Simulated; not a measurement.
# EuHfO3: which magnetic order is lowest, part 2 of 2

A self-consistent run ends on one state, which hangs on the start. Several orders of EuHfO3 are therefore started and their energies compared.

Plane-wave spin-polarised DFT; first run at PBEsol with U = 6 eV on Eu f; each input names its own settings.

So far. Step 2 (Start 1: ferro +): The run ends ferromagnetic, with moments up to 6.88 μB. Step 3 (Start 2: antiferro q=(1/2,1/2,1/2) +−): The run ends antiferromagnetic, with moments up to 6.88 μB, 0.246 meV an atom above the first run in free energy.

### 4. Start 3: antiferro q=(0,0,1/2) +−

Level of this step: PBEsol with U = 6 eV on Eu f; plane-wave spin-polarised DFT, collinear, default PAW files, self-consistent single point.

The density is converged from the given moments; the state reached depends on that start.

This order needs a doubled cell of 10 atoms.

This run holds the same structure in another cell (a 8.195 → 4.098 Å, b 5.795 → 4.098 Å, c 5.795 → 8.195 Å, α 60.0 → 90.0°, β 45.0 → 90.0°, γ 45.0 → 90.0°).

Contents of input.yaml:

```yaml
crystal:
  lattice:
    - [4.0976867235, 0.0, 0.0]
    - [0.0, 4.0976867235, 0.0]
    - [0.0, 0.0, 8.195373447]
  atoms:
    - { symbol: Eu, position: [0.5, 0.5, 0.25], spin: 7.0 }
    - { symbol: Eu, position: [0.5, 0.5, 0.75], spin: -7.0 }
    - { symbol: Hf, position: [0.0, 0.0, 0.0] }
    - { symbol: Hf, position: [0.0, 0.0, 0.5] }
    - { symbol: O, position: [0.5, 0.0, 0.0] }
    - { symbol: O, position: [0.5, 0.0, 0.5] }
    - { symbol: O, position: [0.0, 0.5, 0.0] }
    - { symbol: O, position: [0.0, 0.5, 0.5] }
    - { symbol: O, position: [0.0, 0.0, 0.25] }
    - { symbol: O, position: [0.0, 0.0, 0.75] }
magnetization:
  spin_polarized: true
kpoints:
  mp_grid: { grid: [8, 8, 4] }
hamiltonian:
  xc: pbesol
  hubbard:
    sites: [{ species: Eu, l: f, u_eff: 6.0 }]
    projectors: ortho-atomic
scf:
  occupations: { method: fermi_dirac, width: 0.05 }
  lower_state_search: "off"
checkpoint:
  write: ground.run
  compress: false
  write_wavefunctions: false
  write_every: 100000
```

The run is started by

```
$ dft run input.yaml --threads 4 --pin off --max-ram 8192MiB --backend cpu --events-out ev --progress --plain --runs-dir out
```

Numbers of over 12 decimals in the logs are rounded to 6 here.

The program printed:

```text
[...]
Crystal: 10 atoms, lattice volume = 137.609 Å³
Basis set: ecut = 420 eV, 2699 PW (Γ)
Bands: 82, of which v1, the nominal top of the filled ones, is band 61 counted from 1 (60 counted from 0)
Symmetry: 16 space group operations
[...]
k-points: 45 of 256
[...]
Starting moments: Σ|m| = 14 μB on 2 of 10 sites
[...]
Free energy (F): -51907.347270 eV
[...]
Internal energy: -51907.347270 eV  (E = F + TS)
E sigma→0 (E₀):  -51907.347270 eV
Fermi energy:    14.684469 eV
[...]
Occupation matrices written to <dir>
[key lines of the parts left out:]
SCF converged after 16 iterations
Magnetization: 0.0000 μB (61.0000 up, 61.0000 down)
```

Run time: 8.7 s. Hardware: 4 threads of Intel Xeon 6975P-C (Granite Rapids), shared host; peak memory 1.2 GiB.

Site moment by atom:

```tsv
atom	site moment (μB)
Eu1	6.88
Eu2	-6.88
Hf3	0.00
Hf4	0.00
O5	0.00
O6	0.00
O7	0.00
O8	0.00
O9	-0.02
O10	0.02
```

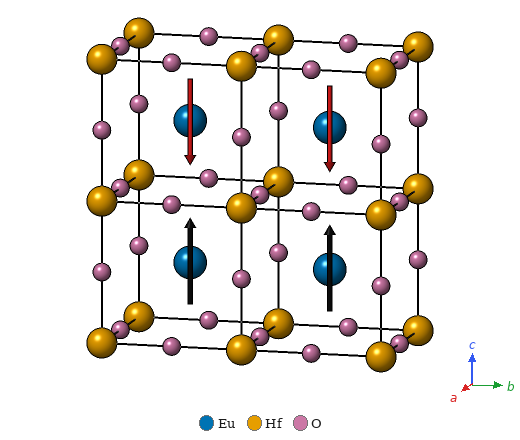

Site moment as arrows, the longest 6.88 μB. Up and down stand for the sign. Arrows give size and sign along the axis of quantisation, drawn up and down the page. The two directions have two colours. 1×2×1 cells are drawn. Some periodic images of atoms are drawn too.

The run ends antiferromagnetic, with moments up to 6.88 μB, 0.223 meV an atom above the first run in free energy.

### 5. Order 4, typed as antiferro q=(0,1/2,1/2) +−

This order needs a doubled cell of 10 atoms.

This run holds the same structure in another cell (b 4.098 → 8.195 Å, c 8.195 → 5.795 Å, α 90.0 → 45.0°).

input.yaml, the sections that differ from step 4:

```yaml
crystal:
  lattice:
    - [4.0976867235, 0.0, 0.0]
    - [0.0, 8.195373447, 0.0]
    - [0.0, 4.0976867235, 4.0976867235]
  atoms:
    - { symbol: Eu, position: [0.5, 0.0, 0.5], spin: 7.0 }
    - { symbol: Eu, position: [0.5, 0.5, 0.5], spin: -7.0 }
    - { symbol: Hf, position: [0.0, 0.0, 0.0] }
    - { symbol: Hf, position: [0.0, 0.5, 0.0] }
    - { symbol: O, position: [0.5, 0.0, 0.0] }
    - { symbol: O, position: [0.5, 0.5, 0.0] }
    - { symbol: O, position: [0.0, 0.25, 0.0] }
    - { symbol: O, position: [0.0, 0.75, 0.0] }
    - { symbol: O, position: [0.0, 0.75, 0.5] }
    - { symbol: O, position: [0.0, 0.25, 0.5] }
kpoints:
  mp_grid: { grid: [8, 4, 8] }
# magnetization, hamiltonian, scf, checkpoint: as in step 4
```

The program printed:

```text
[...]
Crystal: 10 atoms, lattice volume = 137.609 Å³
Basis set: ecut = 420 eV, 2713 PW (Γ)
Bands: 82, of which v1, the nominal top of the filled ones, is band 61 counted from 1 (60 counted from 0)
Symmetry: 16 space group operations
[...]
k-points: 45 of 256
[...]
Starting moments: Σ|m| = 14 μB on 2 of 10 sites
[...]
Free energy (F): -51907.346519 eV
[...]
Internal energy: -51907.346519 eV  (E = F + TS)
E sigma→0 (E₀):  -51907.346519 eV
Fermi energy:    14.685676 eV
[...]
Occupation matrices written to <dir>
[key lines of the parts left out:]
SCF converged after 16 iterations
Magnetization: 0.0000 μB (61.0000 up, 61.0000 down)
```

Run time: 8.3 s. Hardware: 4 threads; peak memory 1.3 GiB.

The run ends antiferromagnetic, with moments up to 6.88 μB, 0.298 meV an atom above the first run in free energy.

### 6. Ranking

Lowest of the starts tried; no proof of the ground state. Ranking, by row:

```tsv
typed order	final state	order kept	energy over the lowest (meV an atom)	energy (meV a magnetic atom)	largest moment (μB)	net moment (μB a cell)	atoms
ferro +	ferromagnetic	yes	0	0	6.883	7	5
antiferro q=(0,0,1/2) +-	antiferromagnetic	yes	0.223	1.115	6.882	0	10
antiferro q=(1/2,1/2,1/2) +-	antiferromagnetic	yes	0.246	1.23	6.881	0	10
antiferro q=(0,1/2,1/2) +-	antiferromagnetic	yes	0.298	1.491	6.882	0	10
```

### 7. Do the couplings give these energies?

Couplings from a run on the lowest state (constrained moments), the nearest shells, then any above a tenth of the largest J:

```tsv
pair	distance (Å)	mean J (meV)	range within the shell (meV)
Eu–Eu	4.10	0.159	0
Eu–Eu	5.79	0.0548	0
Eu–Eu	7.10	0.0014	0
Eu–Eu	8.20	-1.1e-4	0
Eu–Eu	9.16	2.4e-4	0
```

With E = −Σ J e·e over ordered pairs, summed pair by pair out to 10.04 Å, the orders cost (meV a magnetic atom):

```tsv
typed order	self-consistent	from the couplings
ferro +	0.0	0.0
antiferro q=(0,0,1/2) +-	1.1	1.5
antiferro q=(1/2,1/2,1/2) +-	1.2	1.9
antiferro q=(0,1/2,1/2) +-	1.5	2.2
```

### 8. Results

| Property | Result |
| --- | --- |
| lowest state found | ferromagnetic (typed ferro +) |
| largest site moment in that state | 6.88 μB |
| net moment a cell in that state | 7 μB |
| next state | antiferromagnetic, 1.11 meV a magnetic atom higher |

Of the runs that finished, the ferromagnetic state from the start «ferro +» lies lowest, with moments up to 6.88 μB, 1.1 meV a magnetic atom below the next, an antiferromagnetic state. The two lowest states lie so close that the mesh, the functional or spin–orbit coupling could swap them. The moments on Eu change by no more than 1 % between the orders, so they keep their size. The couplings rank the orders as the self-consistent runs do; the largest miss is 0.707 meV, on an order at 1.23 meV.

**Limits.** Only 4 distinct end states were reached, which is no proof of the ground state: further patterns and wavevectors are not in the ranking. The cell is a computed entry of a database, at its computed volume; whether it is the phase that this substance takes at low temperature was not checked, so the results belong to this structure alone. The program's own search for lower states was off in the run that this rests on. The 4f shell is half filled, so it carries no orbital moment to first order.

[Logs and program files are shortened in this print: banners, set-up blocks, solver, clock and traceback lines can be left out without a mark of their own.]

[Logs are printed without paths, hosts, clocks, repeated set-up lines and the standing remarks that a program may print on its own settings, such as how far it seeks lower states.]

[Hosts, paths, dates, database ids (printed as entryN), source tags and the programs' standing remarks are cut or masked in the printed files.]

[Where a cell is said to come from a database of computed structures, the database is the Materials Project.]
